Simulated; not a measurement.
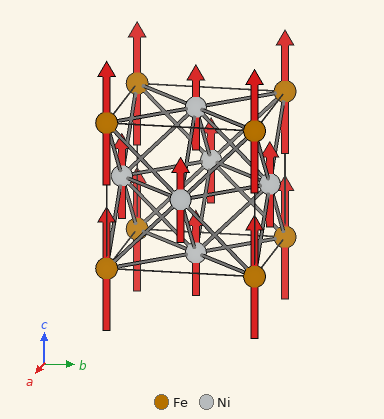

Shown here is a ball-and-stick view of the crystal, taken slightly off an axis. The lines enclose the simulation cell; boundary atoms appear with their images. Arrows are the site magnetic moments above 0.25 μB; longer means larger, and red and blue are up and down (without spin-orbit coupling the axis itself is arbitrary).

This is the state reached for FeNi₃. Electronic-structure method: DFT PBE, scalar-relativistic, plane waves, PAW. Parameters: plane waves up to 420 eV, k-point mesh 14×14×14, Gaussian smearing of 0.1 eV, collinear spins.

### Classify the order and state the moments.

Ferromagnetic (within this cell). Site moments: 1 Fe +2.9 μB and 3 Ni +0.7 μB. The net spin moment of the whole cell is 4.8 μB.

Origin of the cell: a structure listed in the Materials Project. Earlier steps of the study may have refined or changed the cell and positions. It was run through an electronic-structure code as a DFT input.

The PBE single point behind this (4 atoms in its input) needed 47 s of wall time on one thread of Arm Neoverse V1, with a peak memory of 0.66 GiB. The host was shared, and the program was a development build.
